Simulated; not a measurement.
## Single-point calculation of CBrClSi

- system: CBrClSi
- method: RKS PBE-D4/def2-TZVPP

The geometry comes from this level: PBE0-D4/def2-TZVP.

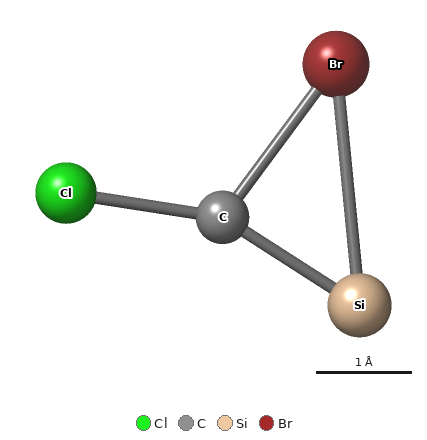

**Figure 1.** The structure as given in the input (ball-and-stick view, seen on its broad side). Bond lengths as drawn: Br–C 2.03 Å, Br–Si 2.57 Å, C–Cl 1.67 Å and C–Si 1.71 Å.

### Summary

```tsv
quantity	value
outcome	converged
total energy	−91461.5750 eV
mean-field energy	−91461.4078 eV
dispersion energy	−0.1671 eV
SCF solution under orbital rotations	stable
hardware	2 threads of Intel Xeon @ 2.50GHz, 11 GiB of memory available, shared host
wall time	2.1 s (CPU time 3.8 s)
peak memory	0.22 GiB
```

### Input file
```yaml
crystal:
  periodic: [false, false, false]
  atoms:
    - {symbol: Cl, position_ang: [2.250724, -0.664324, 1.359089]}
    - {symbol: C, position_ang: [0.741060, -0.359879, 0.714801]}
    - {symbol: Si, position_ang: [-0.444716, 0.541618, -0.133434]}
    - {symbol: Br, position_ang: [-0.703338, -1.763822, 0.974056]}
basis:
  gaussian: {orbitals: def2-TZVPP}
hamiltonian: {xc: pbe, dispersion: d4}
```

Launched with:
```bash
dft run in.yaml --threads 2 --pin off --events-out ev --progress --plain --max-ram 4352MiB
```

### Output
```
Functional definition: PBE
  name "PBE"
  cite "Perdew, Burke & Ernzerhof, Phys. Rev. Lett. 77, 3865 (1996) doi:10.1103/PhysRevLett.77.3865"
  parent pbe
  parameter kappa = 0.804
  parameter beta = 0.06672455060314922
  exchange = pbe_x(kappa = kappa, mu = beta*pi^2/3)
  correlation = pbe_c(beta = beta)
1138 factors; their error is unknown
mean field evaluation 1: about -91451.9920 eV, gradient 6.5e1 eV
mean field evaluation 2: about -91399.6729 eV, gradient 1.3e2 eV
mean field evaluation 4: about -91459.5845 eV, gradient 2.4e1 eV
mean field evaluation 8: about -91461.4546 eV, gradient 2.4e-1 eV
mean field evaluation 16: about -91461.4078 eV, gradient 2.5e-4 eV
mean field -91461.40780621 eV, -3361.1447421092 hartree, gradient 1.6e-5 eV, S^2 0.000000; 0 other end points of the search recorded, 0 dependent functions left out
reference -91461.40783875 eV, -3361.1447433053 hartree; 36, 36 occupied and 127, 127 virtual orbitals, 1138 factors
Total energy: -91461.57495656 eV, -3361.1508847716 hartree
```
